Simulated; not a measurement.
# Run report: Ga$_{16}$SeN$_{15}$, geometry relaxation (part 1 of 5)

The run: geometry relaxation of Ga$_{16}$SeN$_{15}$ (defect cell, 32 atoms in the cell). Method and program: DFT, PBE, plane-wave PAW, default files, scalar-relativistic, spin-polarised.

The structure derives from an entry of the Crystallography Open Database. It belongs to a series of runs on one base structure; here: Se on a N site, charge +0, ions relaxed. Figures and captions count atoms from 1; the log counts them from 0 in places.

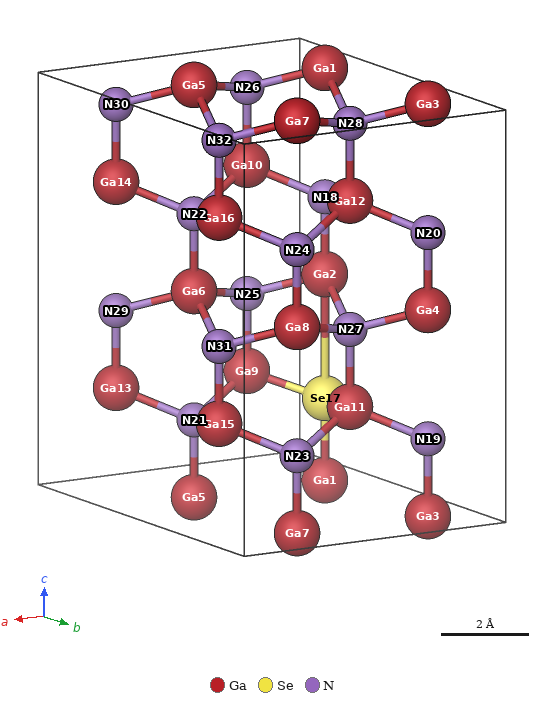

Fig. 1: The input geometry (ball-and-stick view of the cell of the calculation, seen at an oblique angle; atoms are numbered from 1 in the order of the input). An atom can appear more than once, as a periodic image.

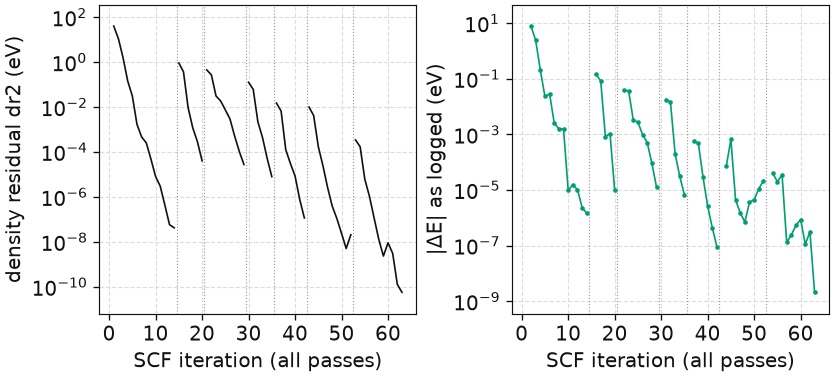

Fig. 2: Convergence of the self-consistent field: density residual dr2 and size of the energy change against the SCF iteration. The dotted lines part the SCF passes of the relaxation: geometry steps, rejected trials and re-solves on a re-selected basis. The 7 passes take 6 to 14 iterations each, 63 in all.

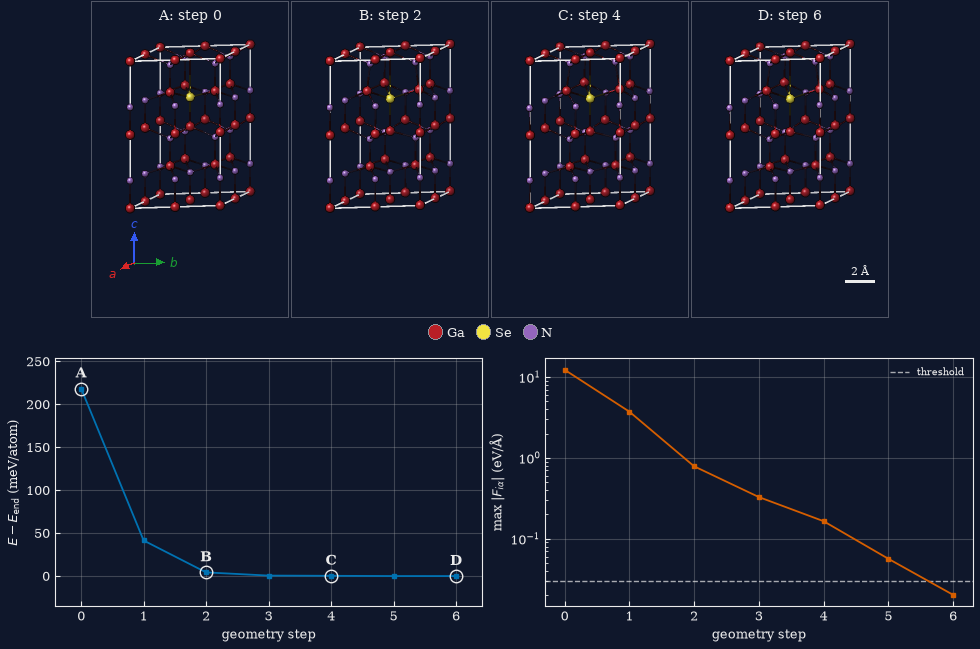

Fig. 3: Frames of the relaxation (ball-and-stick view of the cell of the calculation (origin shifted), seen slightly off an axis) above the curves, on which the letters mark them (the first geometry is step 0 here and step 1 in the log).

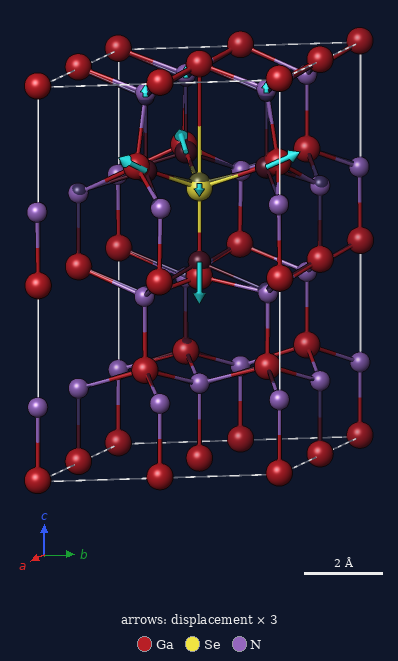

Fig. 4: Start (faint) and end (solid) with the displacements as teal arrows, magnified 3 times (ball-and-stick view of the cell of the calculation (origin shifted), seen slightly off an axis). Ga1 moves most: 0.38 Å. Largest moves by element: Ga 0.38 Å, Se 0.12 Å, N 0.11 Å. The cell doesn't change. Among the contacts that change: Ga11–Se17 1.910 → 2.294 Å, Ga1–Se17 2.057 → 2.316 Å, Ga2–Se17 3.109 → 3.259 Å, Ga15–N19 1.946 → 1.911 Å. Among the angles that change: Ga9–N21–Ga13 109.6° → 86.5°, Se17–Ga11–N19 111.2° → 97.5°, Ga1–N28–Ga12 109.4° → 99.4°. After 6 geometry steps the energy has fallen by 218 meV per atom. Largest force component: 12 eV/Å at the start, 0.02 eV/Å at the end. (Atoms are counted from 1 in the order of the input.)

The input that produced these results follows, with the program's output.

### Input file
```yaml
crystal:
  lattice:
    - [6.36, 0.0, 0.0]
    - [-3.18, 5.507921568, 0.0]
    - [0.0, 0.0, 10.332]
  atoms:
    - { symbol: Ga, position: [0.1666666666, 0.3333333334, 0.0] }
    - { symbol: Ga, position: [0.1666666666, 0.3333333334, 0.5] }
    - { symbol: Ga, position: [0.1666666666, 0.8333333334, 0.0] }
    - { symbol: Ga, position: [0.1666666666, 0.8333333334, 0.5] }
    - { symbol: Ga, position: [0.6666666666, 0.3333333334, 0.0] }
    - { symbol: Ga, position: [0.6666666666, 0.3333333334, 0.5] }
    - { symbol: Ga, position: [0.6666666666, 0.8333333334, 0.0] }
    - { symbol: Ga, position: [0.6666666666, 0.8333333334, 0.5] }
    - { symbol: Ga, position: [0.3333333334, 0.1666666666, 0.25] }
    - { symbol: Ga, position: [0.3333333334, 0.1666666666, 0.75] }
    - { symbol: Ga, position: [0.3333333334, 0.6666666666, 0.25] }
    - { symbol: Ga, position: [0.3333333334, 0.6666666666, 0.75] }
    - { symbol: Ga, position: [0.8333333334, 0.1666666666, 0.25] }
    - { symbol: Ga, position: [0.8333333334, 0.1666666666, 0.75] }
    - { symbol: Ga, position: [0.8333333334, 0.6666666666, 0.25] }
    - { symbol: Ga, position: [0.8333333334, 0.6666666666, 0.75] }
    - { symbol: Se, position: [0.1666666666, 0.3333333334, 0.1991144019], spin: 1.0 }
    - { symbol: "N", position: [0.1666666666, 0.3333333334, 0.6875] }
    - { symbol: "N", position: [0.1666666666, 0.8333333334, 0.1875] }
    - { symbol: "N", position: [0.1666666666, 0.8333333334, 0.6875] }
    - { symbol: "N", position: [0.6666666666, 0.3333333334, 0.1875] }
    - { symbol: "N", position: [0.6666666666, 0.3333333334, 0.6875] }
    - { symbol: "N", position: [0.6666666666, 0.8333333334, 0.1875] }
    - { symbol: "N", position: [0.6666666666, 0.8333333334, 0.6875] }
    - { symbol: "N", position: [0.3333333334, 0.1666666666, 0.4375] }
    - { symbol: "N", position: [0.3333333334, 0.1666666666, 0.9375] }
    - { symbol: "N", position: [0.3333333334, 0.6666666666, 0.4375] }
    - { symbol: "N", position: [0.3333333334, 0.6666666666, 0.9375] }
    - { symbol: "N", position: [0.8333333334, 0.1666666666, 0.4375] }
    - { symbol: "N", position: [0.8333333334, 0.1666666666, 0.9375] }
    - { symbol: "N", position: [0.8333333334, 0.6666666666, 0.4375] }
    - { symbol: "N", position: [0.8333333334, 0.6666666666, 0.9375] }
magnetization:
  spin_polarized: true
kpoints:
  mp_grid: { grid: [4, 4, 2] }
scf:
  occupations: { method: fermi_dirac, width: 0.01 }
hamiltonian:
  xc: pbe
  pseudopotentials: { kind: paw }
output:
  forces: true
  stress: true
  populations: true
  efg:
    quadrupole_moments_barn: { Ga: 0.107, "N": 0.02044 }
    contact_densities: true
relax:
  f_tol: 0.03
  max_steps: 40
```

Launched with:
```bash
dft run input.yaml --threads 4 --pin off --max-ram 10240MiB --backend cpu --events-out ev --progress --plain --runs-dir out
```

### Log
```
Warning: output.stress: scf.convergence.dr2_threshold = 1e-7 eV (the SCF's general default) is looser than the 3.2e-9 eV advised for a printed stress (1e-10 eV for each atom of the cell: 32). What an SCF threshold leaves in a stress goes as its square root, and in the free energy as the threshold itself, and one threshold admits the most on a small cell: of the crystals measured, under no hybrid functional and no lock of the moments, on runs that ended without the residual-converged pass, on stresses that held no estimate of that error, the worst erred by over 100 MPa in a component at 1e-7 eV an atom and by under 5 at 1e-10. Every solve of this run answers to scf.convergence.dr2_threshold, and the tensor of one is reported: a single SCF on the reported geometry and on this run's grids (its basis.xc_grid and basis.ecutrho_ratio typed), with scf.convergence.dr2_threshold at 3.2e-9 eV or tighter, prints it and tightens no other solve. Else set scf.convergence.dr2_threshold to 3.2e-9 eV or tighter. The threshold is an SCF's pass mark: one that does not reach it within its budget of iterations ends unconverged, or closes short of it on a stop that the run arms, and scf.convergence.dr2_threshold's page says what that costs each kind of run
Engine: dft, aarch64-unknown-linux-gnu
Pseudopotentials: kind: paw
Pseudopotential: Ga, paw, valence charge 13, recommended cutoff 420 eV (normal), Ga.paw
Pseudopotential: Se, paw, valence charge 16, recommended cutoff 420 eV (normal), Se.paw
Pseudopotential: N, paw, valence charge 5, recommended cutoff 420 eV (normal), N.paw
Functional definition: PBE
  parameter kappa = 0.804
  parameter beta = 0.06672455060314922
  exchange = pbe_x(kappa = kappa, mu = beta*pi^2/3)
  correlation = pbe_c(beta = beta)
Crystal: 32 atoms, lattice volume = 361.934 Å³
Basis set: ecut = 420 eV, 7067 PW (Γ), exchange–correlation on 90×90×144 points (8 copies of the dense FFT grid, shifted against one another)
Bands: 182, of which v1, the nominal top of the filled ones, is band 150 counted from 1 (149 counted from 0)
Symmetry: 6 space group operations
Space group: P3m1 (ITA 156), of the structure as read, at distance tolerance 7.1e-5 Å
Magnetic group: BNS 156.49 (UNI 1279), of the structure as read, at distance tolerance 7.1e-5 Å
k-points: 8 of 32 (time reversal used)
Non-local potential: Ga, projectors of the file, l = 0: 2, l = 1: 2, l = 2: 3, l = 3: 1
Non-local potential: Se, projectors of the file, l = 0: 2, l = 1: 2, l = 2: 3, l = 3: 1
Non-local potential: N, projectors of the file, l = 0: 2, l = 1: 2, l = 2: 1
PAW form: soft (Blöchl's): semilocal exchange-correlation on the pseudo side does not see the compensation charge
PAW one-centre angular grid: Ga, 590 points (default); XC on 64 Gauss nodes
PAW one-centre angular grid: Se, 590 points (default); XC on 64 Gauss nodes
PAW one-centre angular grid: N, 110 points (default); XC on 64 Gauss nodes
Initial density: superposition of atomic densities (chi_scale 0.1, normalization cell, long waves kept (reshape's long-wave potential 0.23 eV rms))
Starting moments: Σ|m| = 1 μB on 1 of 32 sites
Initial wavefunctions: pseudopotential atomic-orbital guess
Functional: x = pbe(κ = 0.804, μ = 0.2195149727645171), c = pbe(β = 0.06672455060314922)
```

Run time: the run behind this (32 atoms in its input) took 4.5 min of wall time on 4 threads of Arm Neoverse V1, with a peak memory of 2.3 GiB. The host was shared, and the program was a development build.
